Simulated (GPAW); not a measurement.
# The Ti K edge of BaTiO₃ beside the emission into the same level

BaTiO₃ (space group P4mm, No. 99), a = 4.000 Å and c = 4.018 Å. The nearest neighbours of the Ti atom in question are six O at 1.89 to 2.13 Å. The Ti K edge was computed with PBE in GPAW, from dipole transitions into the empty bands. The core level stays filled, so the final states are those of the ground state. Each line is drawn as a Gaussian of 0.94 eV full width that widens to 3.5 eV at 25 eV.

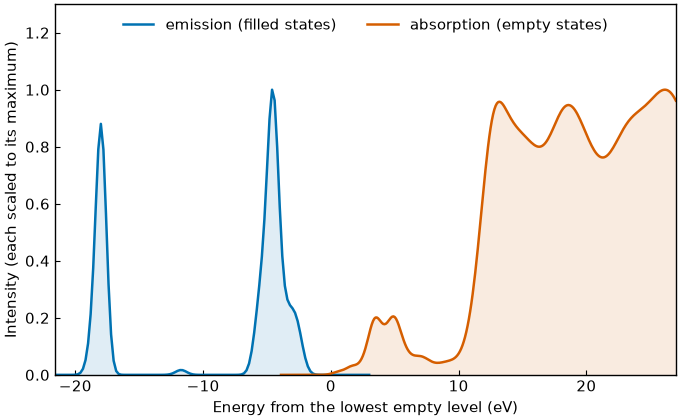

The emission is strongest 4.6 eV below the lowest empty level, the absorption 26.1 eV above it. Between them lies the band gap, 1.8 eV on the mesh used (too small, as usual with PBE). Both parts show the p character at the Ti atom: emission that of the filled bands, absorption that of the empty ones. Such bands belong to the neighbours as well. Quadrupole transitions into the 3d states, which add to the pre-edge, are left out. The missing core hole would change the absorption, in the first few eV most of all.

Run times and hardware (GPAW, PBE, BaTiO3, 5 atoms, k-mesh 6×6×6, cutoff 500 eV), all on 8 MPI ranks of Arm Neoverse V2, shared host:

| run | spectrum's k-mesh | empty bands | wall time |
| --- | --- | --- | --- |
| SCF | – | – | 8.9 s |
| core-level spectrum | 6×6×6 | 47 | 13 s |
